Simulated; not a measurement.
# Single-point calculation, with input and output: Al$_{27}$H$_{2}$C$_{2}$Cl$_{6}$ (part 1 of 2)

Al$_{27}$H$_{2}$C$_{2}$Cl$_{6}$ (slab, 37 atoms in the cell), computed with DFT PBE+D3(BJ), scalar-relativistic, plane waves, PAW, no spin polarisation.

The structure derives from an entry of the Crystallography Open Database. It belongs to a series of runs on one base structure; here: the whole at its places in the relaxed adsorbed structure. Figures and captions count atoms from 1; the log counts them from 0 in places.

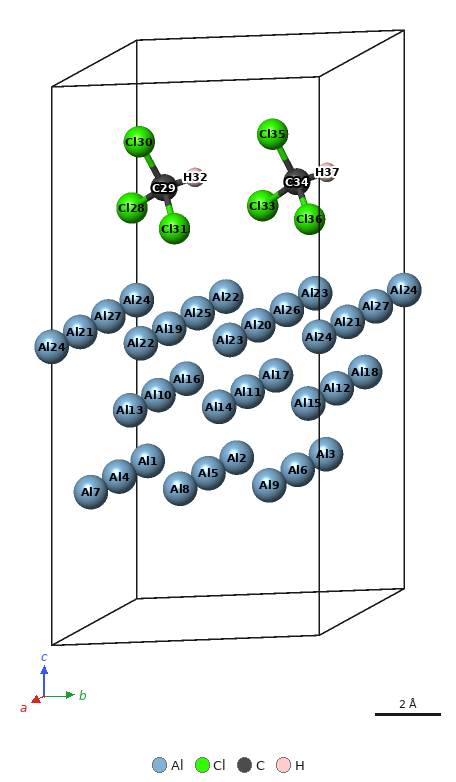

*The structure (ball-and-stick view of the cell of the calculation, with the vacuum cut short, seen slightly off an axis; atoms are numbered from 1 in the order of the input). An atom can appear more than once, as a periodic image.*

**Input**
```yaml
crystal:
  lattice:
    - [8.4486369609, 0.0, 0.0]
    - [-4.2243184805, 7.3167342355, 0.0]
    - [0.0, 0.0, 24.7544554614]
  atoms:
    - { symbol: Al, position: [0.2222222222, 0.1111111111, 0.3231741459] }
    - { symbol: Al, position: [0.2222222222, 0.4444444444, 0.3231741459] }
    - { symbol: Al, position: [0.2222222222, 0.7777777778, 0.3231741459] }
    - { symbol: Al, position: [0.5555555556, 0.1111111111, 0.3231741459] }
    - { symbol: Al, position: [0.5555555556, 0.4444444444, 0.3231741459] }
    - { symbol: Al, position: [0.5555555556, 0.7777777778, 0.3231741459] }
    - { symbol: Al, position: [0.8888888889, 0.1111111111, 0.3231741459] }
    - { symbol: Al, position: [0.8888888889, 0.4444444444, 0.3231741459] }
    - { symbol: Al, position: [0.8888888889, 0.7777777778, 0.3231741459] }
    - { symbol: Al, position: [0.4449398391, 0.2223441824, 0.4186091348] }
    - { symbol: Al, position: [0.4448531523, 0.5554757542, 0.4186602955] }
    - { symbol: Al, position: [0.4448698173, 0.8890225739, 0.4185999444] }
    - { symbol: Al, position: [0.7779522483, 0.2223290022, 0.4190502565] }
    - { symbol: Al, position: [0.777791939, 0.5552600042, 0.4191196177] }
    - { symbol: Al, position: [0.7780681599, 0.888810948, 0.4191533023] }
    - { symbol: Al, position: [0.1108449238, 0.2218836889, 0.4196170819] }
    - { symbol: Al, position: [0.1108408401, 0.5553342685, 0.4195022905] }
    - { symbol: Al, position: [0.1107991751, 0.8885055799, 0.4195153126] }
    - { symbol: Al, position: [0.6666300244, 0.3328848691, 0.5146089132] }
    - { symbol: Al, position: [0.6669507726, 0.6664652131, 0.5146216895] }
    - { symbol: Al, position: [0.6669682273, 0.0002360849, 0.514757559] }
    - { symbol: Al, position: [0.0010574194, 0.333848219, 0.5159517648] }
    - { symbol: Al, position: [0.0009101813, 0.6667149134, 0.5158568861] }
    - { symbol: Al, position: [0.0011264649, 0.0001285988, 0.5157034354] }
    - { symbol: Al, position: [0.3344884984, 0.333497303, 0.5146817197] }
    - { symbol: Al, position: [0.335106722, 0.6676397616, 0.5146073309] }
    - { symbol: Al, position: [0.3348547892, 0.0001697979, 0.5147213193] }
    - { symbol: Cl, position: [0.3416976176, 0.0902690694, 0.6517177755] }
    - { symbol: C, position: [0.5313507756, 0.2709214133, 0.6864896226] }
    - { symbol: Cl, position: [0.5741497734, 0.1917535798, 0.7483106778] }
    - { symbol: Cl, position: [0.7300858489, 0.3730844762, 0.6448798975] }
    - { symbol: H, position: [0.4955898765, 0.3753747676, 0.6959902536] }
    - { symbol: Cl, position: [1.3319224126, 0.5759577843, 0.647790531] }
    - { symbol: C, position: [1.5066330924, 0.7592214584, 0.6862690731] }
    - { symbol: Cl, position: [1.5384161175, 0.6786200935, 0.7495060915] }
    - { symbol: Cl, position: [1.7147716112, 0.8732850204, 0.6494113871] }
    - { symbol: H, position: [1.4612931677, 0.8574230868, 0.6942556416] }
basis:
  ecutwfc: 420
kpoints:
  mp_grid: { grid: [3, 3, 1] }
hamiltonian:
  xc: pbe
  dispersion: d3bj
scf:
  occupations: { method: gaussian, width: 0.1 }
output:
  forces: true
  eigenvalues: true
  write_density: true
  volumetric_format: npy
efield:
  axis: 3
  dipole_correction: true
  ramp_width: 0.04
```

Run on 4 threads of Intel Xeon (Granite Rapids), 192 GiB of memory available, shared host.

Launched with:
```bash
dft run input.yaml --threads 4 --pin off --max-ram 10240MiB --backend cpu --events-out ev --progress --plain --runs-dir out
```

**What the program printed**
```
Engine: dft, x86_64-unknown-linux-gnu
Pseudopotentials: kind: paw
Pseudopotential: Al, paw, valence charge 3, recommended cutoff 420 eV (normal), Al.paw
Pseudopotential: Cl, paw, valence charge 7, recommended cutoff 420 eV (normal), Cl.paw
Pseudopotential: C, paw, valence charge 4, recommended cutoff 420 eV (normal), C.paw
Pseudopotential: H, paw, valence charge 1, recommended cutoff 420 eV (normal), H.paw
Functional definition: PBE
  parameter kappa = 0.804
  parameter beta = 0.06672455060314922
  exchange = pbe_x(kappa = kappa, mu = beta*pi^2/3)
  correlation = pbe_c(beta = beta)
Crystal: 37 atoms, lattice volume = 1530.232 Å³
Basis set: ecut = 420 eV, 29873 PW (Γ), exchange–correlation on 120×120×360 points (8 copies of the dense FFT grid, shifted against one another)
Bands: 104, of which v1, the nominal top of the filled ones, is band 67 counted from 1 (66 counted from 0)
Symmetry: 1 space group operations
Space group: P1 (ITA 1), of the structure as read, at distance tolerance 1.2e-4 Å
k-points: 5 of 9 (time reversal used)
Non-local potential: Al, projectors of the file, l = 0: 2, l = 1: 2, l = 2: 1
Non-local potential: Cl, projectors of the file, l = 0: 2, l = 1: 2, l = 2: 2
Non-local potential: C, projectors of the file, l = 0: 2, l = 1: 2, l = 2: 1
Non-local potential: H, projectors of the file, l = 0: 2, l = 1: 1
PAW form: soft (Blöchl's): semilocal exchange-correlation on the pseudo side does not see the compensation charge
PAW one-centre angular grid: Al, 110 points (default); XC on 64 Gauss nodes
PAW one-centre angular grid: Cl, 110 points (default); XC on 64 Gauss nodes
PAW one-centre angular grid: C, 110 points (default); XC on 64 Gauss nodes
PAW one-centre angular grid: H, 110 points (default); XC on 64 Gauss nodes
Initial density: superposition of atomic densities (neutral atoms: chi_scale 0, normalization atom), corrected by the library's trained network
Initial wavefunctions: pseudopotential atomic-orbital guess
Functional: x = pbe(κ = 0.804, μ = 0.2195149727645171), c = pbe(β = 0.06672455060314922)
SCF iter   1: F=—  HF=-21526.315089 eV  |F-HF|=—  |Δ(HF+E_count)|=         —  Δρ=2.20e-3  dr2=7.15e-1  ethr=1.77e-3  p=-0.301 e·Å  D=-3.56e-2 V/Å  ΔV_dip=0.88 eV  dr2_dipole=3.22e-1  V_vac-E_F(+/−)=4.68/3.80 eV  ⟨swp⟩=8.4  Hψ=3074  notcnv=0  defer=8
efield: sawtooth ramp at fractional position 0.0163 (placed from the atoms, in the widest stretch of the axis that holds none; the zero of the levels goes with the place), width 0.0400; the density the first Hamiltonian is built on has a dipole p = -0.301 e·Å; the dipole correction subtracts the counter field D = -3.56e-2 V/Å, which shifts the + side's vacuum level by +0.88 eV against the − side's; the planar-averaged density in the ramp window peaks in size at 5.8e-5 e/Å³
preconditioner: auto → LDOS  [metal: Δε(μ)=0.079 eV  Ē_g=7.113 eV  σ=0.100 eV  W_gap=0.42  n_scr=176 (ndim 8)  ℏωp=10.4 eV  f_vac=0.476  D(μ)=22.46/eV (n_scr^D=108)  β→1.0]
SCF iter   2: F=—  HF=-21526.142064 eV  |F-HF|=—  |Δ(HF+E_count)|=   1.73e-1  Δρ=1.54e-3  dr2=1.01e-1  ethr=5.38e-4  p=0.235 e·Å  D=2.78e-2 V/Å  ΔV_dip=-0.69 eV  dr2_dipole=4.31e-2  V_vac-E_F(+/−)=3.15/3.83 eV  ⟨swp⟩=3.0  Hψ=944  notcnv=0  defer=115
SCF iter   3: F=—  HF=-21526.132358 eV  |F-HF|=—  |Δ(HF+E_count)|=   9.71e-3  Δρ=1.23e-3  dr2=5.84e-2  ethr=7.60e-5  p=0.020 e·Å  D=2.42e-3 V/Å  ΔV_dip=-0.06 eV  dr2_dipole=7.05e-3  V_vac-E_F(+/−)=3.72/3.78 eV  ⟨swp⟩=2.4  Hψ=995  notcnv=0  defer=93
SCF iter   4: F=—  HF=-21526.116626 eV  |F-HF|=—  |Δ(HF+E_count)|=   1.57e-2  Δρ=2.31e-4  dr2=2.74e-3  ethr=4.39e-5  p=0.089 e·Å  D=1.05e-2 V/Å  ΔV_dip=-0.26 eV  dr2_dipole=1.95e-4  V_vac-E_F(+/−)=3.51/3.77 eV  ⟨swp⟩=2.0  Hψ=588  notcnv=0  defer=93
SCF iter   5: F=—  HF=-21526.116545 eV  |F-HF|=—  |Δ(HF+E_count)|=   8.10e-5  Δρ=1.47e-4  dr2=7.94e-4  ethr=2.06e-6  p=0.095 e·Å  D=1.12e-2 V/Å  ΔV_dip=-0.28 eV  dr2_dipole=9.75e-6  V_vac-E_F(+/−)=3.49/3.76 eV  ⟨swp⟩=2.0  Hψ=726  notcnv=0  defer=93
SCF iter   6: F=—  HF=-21526.116447 eV  |F-HF|=—  |Δ(HF+E_count)|=   9.75e-5  Δρ=4.24e-5  dr2=1.39e-4  ethr=5.97e-7  p=0.099 e·Å  D=1.17e-2 V/Å  ΔV_dip=-0.29 eV  dr2_dipole=2.72e-5  V_vac-E_F(+/−)=3.47/3.76 eV  ⟨swp⟩=2.0  Hψ=600  notcnv=0  defer=93
SCF iter   7: F=—  HF=-21526.116446 eV  |F-HF|=—  |Δ(HF+E_count)|=   1.40e-6  Δρ=1.49e-5  dr2=2.16e-5  ethr=1.04e-7  p=0.097 e·Å  D=1.15e-2 V/Å  ΔV_dip=-0.28 eV  dr2_dipole=3.07e-6  V_vac-E_F(+/−)=3.47/3.76 eV  ⟨swp⟩=2.0  Hψ=655  notcnv=0  defer=93
SCF iter   8: F=—  HF=-21526.115905 eV  |F-HF|=—  |Δ(HF+E_count)|=   5.41e-4  Δρ=6.92e-6  dr2=2.45e-6  ethr=1.62e-8  p=0.097 e·Å  D=1.15e-2 V/Å  ΔV_dip=-0.28 eV  dr2_dipole=7.88e-8  V_vac-E_F(+/−)=3.47/3.75 eV  ⟨swp⟩=2.4  Hψ=794  notcnv=0  defer=99
SCF iter   9: F=—  HF=-21526.115905 eV  |F-HF|=—  |Δ(HF+E_count)|=   2.62e-7  Δρ=2.82e-6  dr2=4.82e-7  ethr=1.84e-9  p=0.097 e·Å  D=1.15e-2 V/Å  ΔV_dip=-0.28 eV  dr2_dipole=4.50e-8  V_vac-E_F(+/−)=3.47/3.75 eV  ⟨swp⟩=2.0  Hψ=658  notcnv=0  defer=99
SCF iter  10: F=-21526.115906 eV  HF=-21526.115906 eV  |F-HF|=7.63e-9  |Δ(HF+E_count)|=   2.03e-7  Δρ=9.77e-7  dr2=5.90e-8  ethr=7.52e-11  p=0.097 e·Å  D=1.15e-2 V/Å  ΔV_dip=-0.28 eV  dr2_dipole=2.99e-9  V_vac-E_F(+/−)=3.47/3.75 eV  ⟨swp⟩=58.6  Hψ=4848  notcnv=0
SCF 1 converged in 10 iterations: F = -21526.115906 eV  dr2 = 5.90e-8
  greatest PAW one-centre occupation: 0.911 electrons in one spin orbital (limit 2), on the Cl atom at site 30 (counted from 0), in its partial waves of l = 0
```

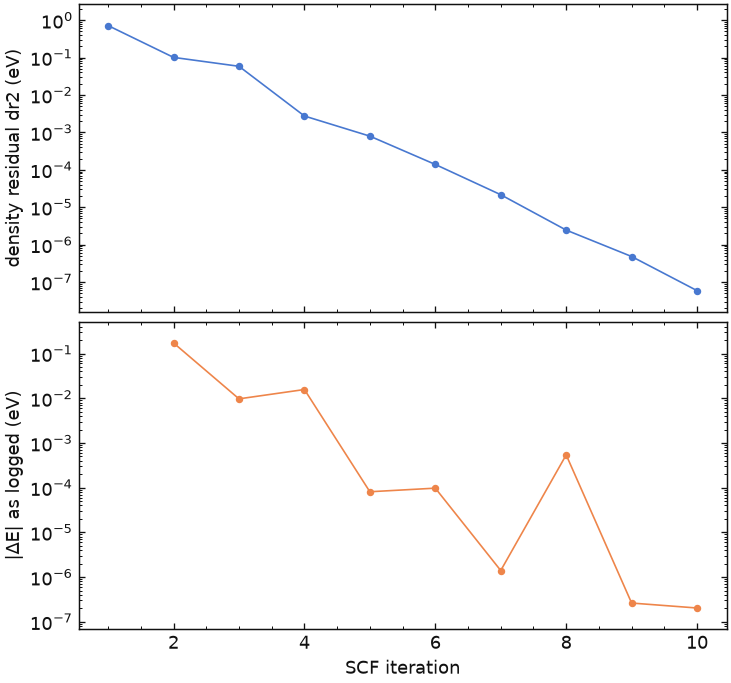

*Convergence of the self-consistent field: density residual dr2 and size of the energy change against the SCF iteration.*

The residual falls at every step.

```
SCF converged after 10 iterations
Free energy (F): -21526.115906 eV
Harris-Foulkes:  -21526.115906 eV  (|F-HF|=7.63e-9)
Internal energy: -21526.006371 eV  (E = F + TS)
E sigma→0 (E₀):  -21526.061139 eV
Entropy (-TS):   -0.109534 eV (-2.960 meV/atom)
Fermi energy:    0.850796 eV
Dipole field:    D = 0.011450 V/Å  (p = 0.096831 e·Å, saw-weighted, corrected)
Work function:   Φ+ = 3.4705 eV   Φ− = 3.7540 eV
Levels:          The Fermi level and band energies are counted from a zero that moves with the ramp; work functions are not
--- Per-component energies (eV) ---
  E_band       = -725.530236
  E_kinetic    = 1755.733070
  E_local      = -29270.863692  (includes V_loc(G=0)·N_el)
  E_nonlocal   = 511.996149
  E_hartree    = 13999.183016
  E_xc         = -1809.373121
  E_vxc        = -1628.663355  (∫ρ·V_xc dr)
  E_paw        = -16771.415735  (= ΣΔE_a)
  E_vpaw       = -92.626485  (= ΣTr[D̂ρ^β])
  E_aug_tail   = -0.002209  (compensation charges beyond the density's cutoff)
  E_efield     = 0.000554  (sawtooth field / dipole correction)
  E_vefield    = 0.529150  (∫n·V_field dr)
  E_ewald      = 10066.202444
  E_disp       = -7.466849  (pairwise vdW)
  E_smearing   = -0.109534  (= −TS)
  E_closure    = -0.000000  (closes the sum)
  Σ components = -21526.115906   (vs F -21526.115906, Δ=0.00e0)
```

The PBE+D3(BJ) single point behind this (37 atoms in its input) took 21 s of wall time on 4 threads of Intel Xeon 6975P-C (Granite Rapids). The machine was shared with other jobs. The program was a development build.
